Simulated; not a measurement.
# CdS2: a trial structure relaxed, part 2 of 3

Where does CdS2 go from the start given, structure listed in a database for this formula (Pa-3, No. 205)?

DFT r2SCAN, scalar-relativistic, plane waves, PAW. The steps go on from the part before.

### 3 Full relaxation

Input file input.yaml:

```yaml
crystal:
  lattice:
    - [6.35345105, 0.0, 0.0]
    - [0.0, 6.35345105, 0.0]
    - [0.0, 0.0, 6.35345105]
  atoms:
    - { symbol: Cd, position: [0.5, 0.5, 0.0] }
    - { symbol: Cd, position: [0.5, 0.0, 0.5] }
    - { symbol: Cd, position: [0.0, 0.5, 0.5] }
    - { symbol: Cd, position: [0.0, 0.0, 0.0] }
    - { symbol: S, position: [0.09419376, 0.90580624, 0.40580624] }
    - { symbol: S, position: [0.90580624, 0.40580624, 0.09419376] }
    - { symbol: S, position: [0.40580624, 0.09419376, 0.90580624] }
    - { symbol: S, position: [0.59419376, 0.59419376, 0.59419376] }
    - { symbol: S, position: [0.90580624, 0.09419376, 0.59419376] }
    - { symbol: S, position: [0.09419376, 0.59419376, 0.90580624] }
    - { symbol: S, position: [0.59419376, 0.90580624, 0.09419376] }
    - { symbol: S, position: [0.40580624, 0.40580624, 0.40580624] }
basis:
  ecutwfc: 500
kpoints:
  mp_grid: { grid: [4, 4, 4] }
hamiltonian:
  xc: r2scan
scf:
  occupations: { method: gaussian, width: 0.02 }
output:
  forces: true
  stress: true
  eigenvalues: true
  write_density: true
  write_potential: true
  elf: true
  volumetric_format: npy
relax:
  adjacent_minimum: "off"
  f_tol: 0.01
  max_steps: 80
  cell: { stress_tol: 0.05 }
```

The run is started by

```bash
$ dft run input.yaml --threads 1 --pin off --max-ram 2560MiB --backend cpu --events-out ev --progress --plain --runs-dir out
```

The log of the run:

```text
Warning: RAYON_NUM_THREADS=1 ignored (pool sized by the plan → 1); use --threads N
Engine: dft, aarch64-unknown-linux-gnu
Pseudopotentials: kind: paw
Pseudopotential: Cd, paw, valence charge 20, recommended cutoff 500 eV (meta_gga), Cd.paw
Pseudopotential: S, paw, valence charge 6, recommended cutoff 500 eV (meta_gga), S.paw
Functional definition: r2SCAN
  parameter k0 = 0.174
  parameter k1 = 0.065
  parameter a1 = 4.9479
  exchange = r2scan_x(k0 = k0, k1 = k1, a1 = a1)
  correlation = r2scan_c
Crystal: 12 atoms, lattice volume = 256.466 Å³
Basis set: ecut = 500 eV, 6619 PW (Γ), exchange–correlation on 192×192×192 points (64 copies of the dense FFT grid, shifted against one another)
Bands: 77, of which v1, the nominal top of the filled ones, is band 64 counted from 1 (63 counted from 0)
Symmetry: 24 space group operations
Space group: Pa-3 (ITA 205), of the structure as read, at distance tolerance 6.4e-5 Å
k-points: 11 of 64
Non-local potential: Cd, projectors of the file, l = 0: 3, l = 1: 2, l = 2: 2, l = 3: 1
Non-local potential: S, projectors of the file, l = 0: 2, l = 1: 2, l = 2: 2
PAW form: soft (Blöchl's): semilocal exchange-correlation on the pseudo side does not see the compensation charge
PAW frozen core: Cd, regenerated for the run's functional (the file was generated under x = pbe(κ = 0.804, μ = 0.2195149727645171), c = pbe(β = 0.06672455060314922))
PAW frozen core: S, regenerated for the run's functional (the file was generated under x = pbe(κ = 0.804, μ = 0.2195149727645171), c = pbe(β = 0.06672455060314922))
PAW one-centre angular grid: Cd, 590 points (default); XC on 160 Gauss nodes
PAW one-centre angular grid: S, 302 points (default); XC on 160 Gauss nodes
Initial density: superposition of atomic densities (neutral atoms: chi_scale 0, normalization atom), corrected by the library's trained network
Initial wavefunctions: pseudopotential atomic-orbital guess
Functional: x = r2scan, c = r2scan; τ floored in thin density (d = 2e-4 eV/Å³)
SCF iter   1: F=—  HF=-40325.043148 eV  |F-HF|=—  |Δ(HF+E_count)|=         —  Δρ=6.70e-3  dr2=6.12e-2  dr2_τ=1.19e-1  ethr=1.77e-3  ⟨swp⟩=7.2  Hψ=3585  notcnv=0  defer=3
preconditioner: auto → Resta (q_TF=auto, 2.430 Å⁻¹)  ε∞=5.0  [insulator: Δε(μ)=1.603 eV  Ē_g=11.348 eV  σ=0.020 eV  W_gap=1.00  n_scr=80 (ndim 8)  ℏωp=22.7 eV  f_vac=0.013  D(μ)=0.00/eV (n_scr^D=0)  ε∞_Penn≈5.0]
SCF iter   2: F=—  HF=-40325.115480 eV  |F-HF|=—  |Δ(HF+E_count)|=   7.23e-2  Δρ=3.95e-3  dr2=1.95e-2  dr2_τ=2.22e-3  ethr=4.78e-5  ⟨swp⟩=2.9  Hψ=1463  notcnv=0  defer=62
SCF iter   3: F=—  HF=-40325.119857 eV  |F-HF|=—  |Δ(HF+E_count)|=   4.38e-3  Δρ=6.47e-4  dr2=7.72e-4  dr2_τ=8.68e-5  ethr=1.53e-5  ⟨swp⟩=2.0  Hψ=866  notcnv=0  defer=62
SCF iter   4: F=—  HF=-40325.120302 eV  |F-HF|=—  |Δ(HF+E_count)|=   4.46e-4  Δρ=1.39e-4  dr2=4.52e-5  dr2_τ=1.96e-6  ethr=6.03e-7  ⟨swp⟩=2.6  Hψ=1527  notcnv=0  defer=62
SCF iter   5: F=—  HF=-40325.120547 eV  |F-HF|=—  |Δ(HF+E_count)|=   2.45e-4  Δρ=5.17e-5  dr2=4.65e-6  dr2_τ=2.20e-7  ethr=3.53e-8  ⟨swp⟩=2.0  Hψ=1225  notcnv=0  defer=62
SCF iter   6: F=—  HF=-40325.120547 eV  |F-HF|=—  |Δ(HF+E_count)|=   1.96e-8  Δρ=7.68e-6  dr2=2.09e-7  dr2_τ=1.66e-8  ethr=3.64e-9  ⟨swp⟩=2.0  Hψ=1433  notcnv=0  defer=62
SCF iter   7: F=-40325.120547 eV  HF=-40325.120547 eV  |F-HF|=4.34e-9  |Δ(HF+E_count)|=   5.41e-8  Δρ=1.93e-6  dr2=1.27e-8  dr2_τ=6.09e-10  ethr=7.81e-11  ⟨swp⟩=14.0  Hψ=5569  notcnv=0
SCF 1 converged in 7 iterations: F = -40325.120547 eV  dr2 = 1.27e-8
relax step   1: F+E_penalty+E_count = -40325.12054733 eV  Δ(F+E_penalty+E_count) = +0.000e0 eV  max|allowed force component| = 7.629e-2 eV/Å  Δτ_max = 0.0000 Å  P = -0.061 GPa  Ω = 256.466 Å³  (7 SCF iters, dr2 threshold 1.00e-7 eV, accepted)
Crystal: 12 atoms, lattice volume = 254.800 Å³
Basis set: ecut = 500 eV, 6451 PW (Γ), exchange–correlation on 192×192×192 points (64 copies of the dense FFT grid, shifted against one another)
Initial density: handed on by an earlier stage of this run
Initial wavefunctions: those handed on with the density
iter 1 solved again at ethr=7.47e-7 eV; its pass at ethr=3.10e-3 eV (dr2=9.57e-4 eV) is discarded
SCF iter   1: F=—  HF=-40325.116801 eV  |F-HF|=—  |Δ(HF+E_count)|=         —  Δρ=5.31e-4  dr2=7.84e-4  dr2_τ=5.37e-3  ethr=7.47e-7  ⟨swp⟩=2.2  Hψ=3550  notcnv=0
preconditioner: auto → Resta (q_TF=auto, 2.433 Å⁻¹)  ε∞=5.0  [insulator: Δε(μ)=1.628 eV  Ē_g=11.338 eV  σ=0.020 eV  W_gap=1.00  n_scr=80 (ndim 8)  ℏωp=22.8 eV  f_vac=0.010  D(μ)=0.00/eV (n_scr^D=0)  ε∞_Penn≈5.0]
SCF iter   2: F=—  HF=-40325.123031 eV  |F-HF|=—  |Δ(HF+E_count)|=   6.23e-3  Δρ=2.78e-4  dr2=1.50e-4  dr2_τ=1.05e-5  ethr=6.13e-7  ⟨swp⟩=2.1  Hψ=1695  notcnv=0
SCF iter   3: F=—  HF=-40325.123256 eV  |F-HF|=—  |Δ(HF+E_count)|=   2.25e-4  Δρ=1.25e-4  dr2=2.75e-5  dr2_τ=1.38e-6  ethr=1.17e-7  ⟨swp⟩=2.5  Hψ=1437  notcnv=0
SCF iter   4: F=—  HF=-40325.123260 eV  |F-HF|=—  |Δ(HF+E_count)|=   4.03e-6  Δρ=3.06e-5  dr2=3.17e-6  dr2_τ=1.73e-7  ethr=2.15e-8  ⟨swp⟩=2.0  Hψ=1429  notcnv=0
SCF iter   5: F=-40325.123261 eV  HF=-40325.123261 eV  |F-HF|=1.16e-7  |Δ(HF+E_count)|=   7.06e-7  Δρ=1.07e-5  dr2=2.65e-7  dr2_τ=1.15e-8  ethr=2.84e-10  ⟨swp⟩=7.2  Hψ=5851  notcnv=0
SCF 2 converged in 5 iterations: F = -40325.123261 eV  dr2 = 2.65e-7
relax step   2: F+E_penalty+E_count = -40325.12326108 eV  Δ(F+E_penalty+E_count) = -2.714e-3 eV  max|allowed force component| = 1.161e-2 eV/Å  Δτ_max = 0.0053 Å  P = +0.248 GPa  Ω = 254.800 Å³  energy of the carried Pulay correction = +4.833e-4 eV  (5 SCF iters, dr2 threshold 3.64e-7 eV, accepted)
Crystal: 12 atoms, lattice volume = 255.643 Å³
iter 1 solved again at ethr=1.17e-7 eV; its pass at ethr=3.10e-3 eV (dr2=1.50e-4 eV) is discarded
SCF iter   1: F=—  HF=-40325.122272 eV  |F-HF|=—  |Δ(HF+E_count)|=         —  Δρ=1.54e-4  dr2=7.82e-5  dr2_τ=1.18e-3  ethr=1.17e-7  ⟨swp⟩=2.0  Hψ=3300  notcnv=0
preconditioner: auto → Resta (q_TF=auto, 2.431 Å⁻¹)  ε∞=5.0  [insulator: Δε(μ)=1.636 eV  Ē_g=11.318 eV  σ=0.020 eV  W_gap=1.00  n_scr=80 (ndim 8)  ℏωp=22.8 eV  f_vac=0.011  D(μ)=0.00/eV (n_scr^D=0)  ε∞_Penn≈5.0]
SCF iter   2: F=—  HF=-40325.123672 eV  |F-HF|=—  |Δ(HF+E_count)|=   1.40e-3  Δρ=1.00e-4  dr2=3.07e-5  dr2_τ=1.29e-6  ethr=6.11e-8  ⟨swp⟩=2.0  Hψ=1551  notcnv=0
SCF iter   3: F=—  HF=-40325.123667 eV  |F-HF|=—  |Δ(HF+E_count)|=   4.52e-6  Δρ=5.12e-5  dr2=7.37e-6  dr2_τ=2.54e-7  ethr=2.40e-8  ⟨swp⟩=3.0  Hψ=1648  notcnv=0
SCF iter   4: F=—  HF=-40325.123668 eV  |F-HF|=—  |Δ(HF+E_count)|=   3.42e-7  Δρ=2.50e-5  dr2=2.25e-6  dr2_τ=4.26e-8  ethr=5.75e-9  ⟨swp⟩=2.8  Hψ=1316  notcnv=0
SCF iter   5: F=—  HF=-40325.123667 eV  |F-HF|=—  |Δ(HF+E_count)|=   4.63e-7  Δρ=7.29e-6  dr2=2.12e-7  dr2_τ=2.50e-9  ethr=1.76e-9  ⟨swp⟩=2.9  Hψ=1685  notcnv=0
SCF iter   6: F=-40325.123667 eV  HF=-40325.123667 eV  |F-HF|=1.98e-8  |Δ(HF+E_count)|=   6.31e-9  Δρ=4.53e-6  dr2=5.32e-8  dr2_τ=9.40e-10  ethr=1.20e-10  ⟨swp⟩=9.2  Hψ=5002  notcnv=0
SCF 3 converged in 6 iterations: F = -40325.123667 eV  dr2 = 5.32e-8
relax step   3: F+E_penalty+E_count = -40325.12366720 eV  Δ(F+E_penalty+E_count) = -4.061e-4 eV  max|allowed force component| = 9.992e-4 eV/Å  Δτ_max = 0.0001 Å  P = +0.004 GPa  Ω = 255.643 Å³  energy of the carried Pulay correction = +2.384e-4 eV  (6 SCF iters, dr2 threshold 1.54e-7 eV, accepted)
Initial wavefunctions: pseudopotential atomic-orbital guess (no wavefunctions were taken with the density)
iter 1 solved again at ethr=7.45e-8 eV; its pass at ethr=3.10e-3 eV (dr2=9.53e-5 eV) is discarded
SCF iter   1: F=—  HF=-40325.123247 eV  |F-HF|=—  |Δ(HF+E_count)|=         —  Δρ=5.78e-6  dr2=6.16e-8  dr2_τ=4.48e-8  ethr=7.45e-8  ⟨swp⟩=3.3  Hψ=5694  notcnv=0
preconditioner: auto → Resta (q_TF=auto, 2.431 Å⁻¹)  ε∞=5.0  [insulator: Δε(μ)=1.633 eV  Ē_g=11.320 eV  σ=0.020 eV  W_gap=1.00  n_scr=80 (ndim 8)  ℏωp=22.8 eV  f_vac=0.011  D(μ)=0.00/eV (n_scr^D=0)  ε∞_Penn≈5.0]
SCF iter   2: F=—  HF=-40325.123511 eV  |F-HF|=—  |Δ(HF+E_count)|=   2.64e-4  Δρ=2.43e-6  dr2=1.44e-8  dr2_τ=1.84e-9  ethr=4.81e-11  ⟨swp⟩=3.0  Hψ=2035  notcnv=0
SCF iter   3: F=—  HF=-40325.123511 eV  |F-HF|=—  |Δ(HF+E_count)|=   3.88e-9  Δρ=8.25e-7  dr2=1.70e-9  dr2_τ=1.11e-10  ethr=1.12e-11  ⟨swp⟩=2.4  Hψ=1175  notcnv=0
SCF iter   4: F=-40325.123511 eV  HF=-40325.123511 eV  |F-HF|=7.28e-12  |Δ(HF+E_count)|=  2.76e-10  Δρ=1.60e-7  dr2=7.11e-11  dr2_τ=6.52e-12  ethr=1.00e-12  ⟨swp⟩=5.8  Hψ=4433  notcnv=0
SCF 4 converged in 4 iterations: F = -40325.123511 eV  dr2 = 7.11e-11
relax step   4: F+E_penalty+E_count = -40325.12351130 eV  Δ(F+E_penalty+E_count) = +1.559e-4 eV  max|allowed force component| = 1.015e-3 eV/Å  Δτ_max = 0.0000 Å  P = +0.003 GPa  Ω = 255.643 Å³  stress off target by 3.41e-3 GPa  SCF on the basis re-selected at this cell (its energy is not comparable with the rows above)  (4 SCF iters)
basis re-selected at this cell: Δ(F+E_penalty+E_count) = +1.559e-4 eV, ΔP = -0.001 GPa vs the last step (what re-selecting the basis moved, of the pressure what is left beyond the Pulay correction that the steps carried, after the strain that the cell walked since its last selection, with what the two solves' SCF thresholds leave and, on support functions, any second-order correction that the steps lacked; it is no measure of the basis error at this ecutwfc). This SCF's stress stands 3.41e-3 GPa from its target on what of the cell is left free (relax.cell.stress_tol is 5.00e-2 GPa) and its largest allowed force component is 1.02e-3 eV/Å (relax.f_tol is 1.00e-2 eV/Å): within both
SCF converged after 4 iterations
Free energy (F): -40325.123511 eV
Harris-Foulkes:  -40325.123511 eV  (|F-HF|=7.28e-12)
Internal energy: -40325.123511 eV  (E = F + TS)
E sigma→0 (E₀):  -40325.123511 eV
Fermi energy:    9.110769 eV
--- Per-component energies (eV) ---
  E_band       = -2041.453316
  E_kinetic    = 2873.779044
  E_local      = -16228.660185  (includes V_loc(G=0)·N_el)
  E_nonlocal   = 369.465954
  E_hartree    = 7433.789099
  E_xc         = -1404.614396
  E_vxc        = -1735.162690  (∫ρ·V_xc dr)
  E_paw        = -21304.513170  (= ΣΔE_a)
  E_vpaw       = -2292.377289  (= ΣTr[D̂ρ^β])
  E_aug_tail   = 0.000031  (compensation charges beyond the density's cutoff)
  E_vtau       = 103.923101  (kinetic-family band-sum trace: ∫τ·v_τ [+ j·A + Jᵃ·Aᵃ] dr)
  E_ewald      = -12061.232672
  E_core_change = -3.137217  (= ΣΔE_core)
  E_smearing   = -0.000000  (= −TS)
  E_closure    = 0.000000  (closes the sum)
  Σ components = -40325.123511   (vs F -40325.123511, Δ=0.00e0)
--- Forces (eV/Å), atoms counted from 1 ---
  atom   1  Cd    -0.00000000    -0.00000000     0.00000000
  atom   2  Cd    -0.00000000    -0.00000000     0.00000000
  atom   3  Cd    -0.00000000    -0.00000000    -0.00000000
  atom   4  Cd     0.00000000    -0.00000000     0.00000000
  atom   5  S      0.00101547    -0.00101547    -0.00101547
  atom   6  S     -0.00101547    -0.00101547     0.00101547
  atom   7  S     -0.00101547     0.00101547    -0.00101547
  atom   8  S      0.00101547     0.00101547     0.00101547
  atom   9  S     -0.00101547     0.00101547     0.00101547
  atom  10  S      0.00101547     0.00101547    -0.00101547
  atom  11  S      0.00101547    -0.00101547     0.00101547
  atom  12  S     -0.00101547    -0.00101547    -0.00101547
  max |Σ_I F_I| component: 9.32e-18 eV/Å
--- Stress (GPa, compression-positive) ---
        0.003409       0.000000       0.000000
        0.000000       0.003409       0.000000
        0.000000       0.000000       0.003409
  P = ⅓ Tr σ = 0.0034 GPa (0.034 kbar)
--- Band table (eV; the first three rows and the last of 11) ---
  k-point 0: bands = ["-96.7136", "-96.7135", "-96.7135", "-96.7135", "-56.8844", "-56.8844", "-56.8844", "-56.8843", "-56.8843", "-56.8843", "-56.8843", "-56.8843", "-56.8821", "-56.8821", "-56.8821", "-56.8821", "-7.8712", "-7.3228", "-7.3228", "-7.3228", "-3.4200", "-3.4200", "-3.4200", "-3.0541", "-0.5057", "-0.5057", "-0.5057", "-0.4486", "-0.4486", "-0.4294", "-0.4294", "-0.4294", "-0.1788", "-0.1788", "-0.1788", "-0.1043", "-0.1043", "-0.0923", "-0.0923", "-0.0923", "-0.0828", "-0.0370", "-0.0370", "-0.0370", "2.3380", "3.0941", "3.0941", "3.0941", "3.2883", "3.2883", "3.2883", "3.7062", "3.7062", "4.4870", "4.4870", "4.4870", "4.6528", "4.6528", "4.6528", "7.7972", "7.7972", "7.7972", "8.2944", "8.2944", "10.5129", "10.5395", "11.1268", "11.1268", "11.1268", "13.0286", "13.0286", "13.0286", "14.1653", "14.1653", "14.1653", "14.8172", "14.8172"]
  k-point 1: bands = ["-96.7135", "-96.7135", "-96.7135", "-96.7135", "-56.8844", "-56.8844", "-56.8844", "-56.8843", "-56.8843", "-56.8843", "-56.8843", "-56.8843", "-56.8821", "-56.8821", "-56.8821", "-56.8821", "-7.7855", "-7.3941", "-7.3046", "-7.3044", "-3.4971", "-3.4761", "-3.4473", "-3.2049", "-0.4834", "-0.4545", "-0.4487", "-0.4434", "-0.3760", "-0.3547", "-0.3467", "-0.3409", "-0.1969", "-0.1777", "-0.1760", "-0.1251", "-0.1142", "-0.1120", "-0.1119", "-0.0922", "-0.0913", "-0.0834", "-0.0611", "-0.0593", "2.1685", "2.4502", "2.7237", "3.0832", "3.2588", "3.3513", "3.7300", "3.9993", "3.9996", "4.1575", "4.5401", "4.7020", "4.8803", "5.3176", "5.4758", "7.4773", "7.5197", "7.5452", "7.8852", "8.2358", "10.0930", "10.6529", "10.8688", "10.8935", "11.5943", "12.3060", "12.6803", "12.7905", "13.6908", "13.8198", "14.3192", "14.8481", "14.9376"]
  k-point 2: bands = ["-96.7135", "-96.7135", "-96.7135", "-96.7135", "-56.8844", "-56.8844", "-56.8844", "-56.8844", "-56.8843", "-56.8843", "-56.8843", "-56.8843", "-56.8821", "-56.8821", "-56.8821", "-56.8821", "-7.5828", "-7.5828", "-7.2858", "-7.2858", "-3.5488", "-3.5488", "-3.4101", "-3.4101", "-0.4476", "-0.4476", "-0.4395", "-0.4395", "-0.2532", "-0.2532", "-0.2455", "-0.2455", "-0.1715", "-0.1715", "-0.1707", "-0.1707", "-0.1469", "-0.1469", "-0.1418", "-0.1418", "-0.0911", "-0.0911", "-0.0902", "-0.0902", "2.1112", "2.1112", "2.7052", "2.7052", "3.3638", "3.3638", "3.8553", "3.8553", "4.1731", "4.1731", "4.9721", "4.9721", "5.8515", "5.8515", "6.4755", "6.4755", "6.7851", "6.7851", "8.0715", "8.0715", "10.3444", "10.3444", "10.6189", "10.6189", "12.0572", "12.0572", "12.0707", "12.0707", "13.3864", "13.3864", "14.5465", "14.5465", "15.3318"]
  k-point 10: bands = ["-96.7135", "-96.7135", "-96.7135", "-96.7135", "-56.8844", "-56.8844", "-56.8844", "-56.8844", "-56.8843", "-56.8843", "-56.8843", "-56.8843", "-56.8821", "-56.8821", "-56.8821", "-56.8821", "-7.3597", "-7.3597", "-7.3597", "-7.3597", "-3.7806", "-3.7806", "-3.7806", "-3.7806", "-0.5343", "-0.5343", "-0.5343", "-0.5343", "-0.3594", "-0.3594", "-0.3594", "-0.3594", "-0.1545", "-0.1545", "-0.1545", "-0.1545", "-0.1084", "-0.1084", "-0.1084", "-0.1084", "0.1309", "0.1309", "0.1309", "0.1309", "2.9195", "2.9195", "2.9195", "2.9195", "3.2589", "3.2589", "3.2589", "3.2589", "5.5856", "5.5856", "5.5856", "5.5856", "6.2661", "6.2661", "6.2661", "6.2661", "6.3187", "6.3187", "6.3187", "6.3187", "11.0719", "11.0719", "11.0719", "11.0719", "11.4142", "11.4142", "11.4142", "11.4142", "13.0074", "13.0074", "13.0074", "13.0074", "15.3828"]
--- Relaxed structure (3 steps of the walk, 3 accepted, 1 SCFs on fresh bases) ---
  F+E_penalty+E_count = -40325.12351130 eV   max|allowed force component| = 1.015e-3 eV/Å   (the final SCF, on the basis selected at the relaxed cell)
  cell:  # Å, volume = 255.6428 Å³
    - [6.346649302626313, 7.703719777548943e-34, -1.2839532962581572e-34]
    - [1.1555579666323415e-33, 6.346649302626313, 0.0]
    - [0.0, 0.0, 6.346649302626313]
  atoms:
    - { symbol: Cd, position: [0.49999999999999994, 0.49999999999999994, -5.51050049455842e-21] }
    - { symbol: Cd, position: [0.49999999999999994, 5.688258575028056e-21, 0.49999999999999994] }
    - { symbol: Cd, position: [-5.706034383075014e-20, 0.49999999999999994, 0.49999999999999994] }
    - { symbol: Cd, position: [-5.706034383075018e-20, 5.688258575028055e-21, -5.5105004945584386e-21] }
    - { symbol: S, position: [0.09466009950768978, 0.9053399004923101, 0.40533990049231017] }
    - { symbol: S, position: [0.9053399004923101, 0.40533990049231017, 0.09466009950768978] }
    - { symbol: S, position: [0.40533990049231017, 0.09466009950768978, 0.9053399004923101] }
    - { symbol: S, position: [0.5946600995076897, 0.5946600995076897, 0.5946600995076897] }
    - { symbol: S, position: [0.9053399004923101, 0.09466009950768978, 0.5946600995076897] }
    - { symbol: S, position: [0.09466009950768978, 0.5946600995076897, 0.9053399004923101] }
    - { symbol: S, position: [0.5946600995076897, 0.9053399004923101, 0.09466009950768978] }
    - { symbol: S, position: [0.40533990049231017, 0.40533990049231017, 0.40533990049231017] }
```

Wall time 2.1 min (1 thread of Arm Neoverse V1, shared host); peak memory 1 GiB.

Relaxation path:

```csv
step,E - E(step 1) (eV/cell),largest force component (eV/Å),pressure (GPa),volume (Å³)
1,0.0000,0.0763,-0.06,256.47
2,-0.0027,0.0116,0.25,254.80
3,-0.0031,0.0010,0.00,255.64
4,-0.0030,0.0010,0.00,255.64
```

Step 1 is the start. Step 4 repeats the geometry before it on a plane-wave basis chosen anew for that cell, so its energy need not be comparable with the rows above.

|  | before | after | change |
| --- | --- | --- | --- |
| a (Å) | 6.353 | 6.347 | -0.1 % |
| b (Å) | 6.353 | 6.347 | -0.1 % |
| c (Å) | 6.353 | 6.347 | -0.1 % |
| volume (Å³/atom) | 21.37 | 21.30 | -0.3 % |
| shortest distance (Å) | 2.073 | 2.081 | +0.4 % |
| space group (0.01 Å) | Pa-3 | Pa-3 | same |

Forces and stress were held to the start's 24 operations: a distortion of lower symmetry was not tested.

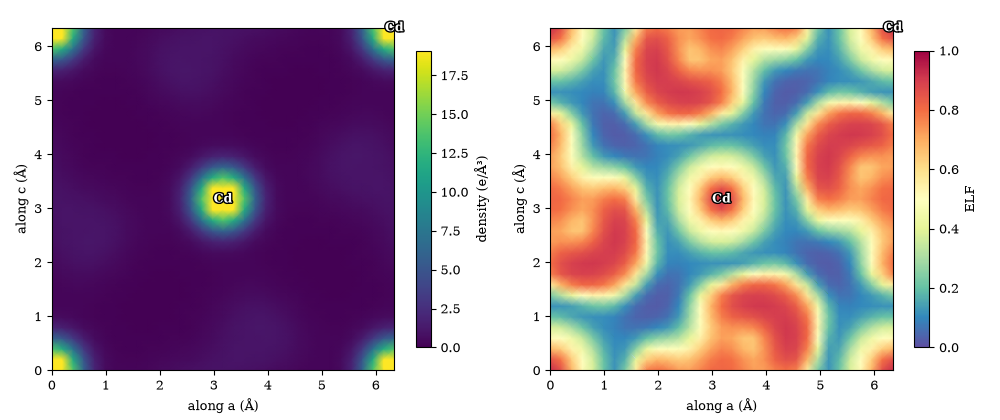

Density (left) and ELF (right) in a lattice plane of the grid's cell (edges 6.35 and 6.35 Å, at 0.000 of the third edge), which holds Cd. Only atoms in the plane are labelled; the density scale stops at 19.09 e/Å³. Both are smooth fields of the valence electrons: close to the nuclei they are not physical.

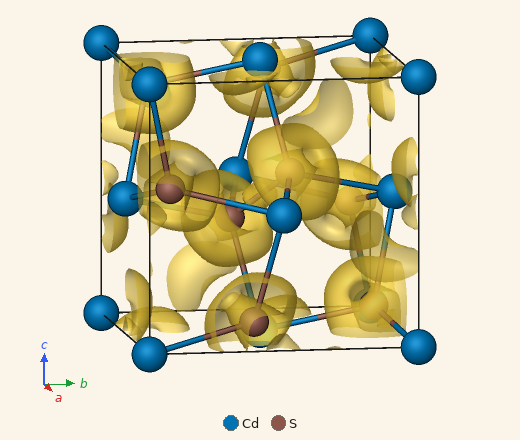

Surface of ELF = 0.76, drawn in one cell.

The highest ELF values outside the cores: 0.93 in the shell around S, 0.8 Å from S; 0.82 on the S–S line, 1.0 Å from S.

(Continued in part 3 of 3.)
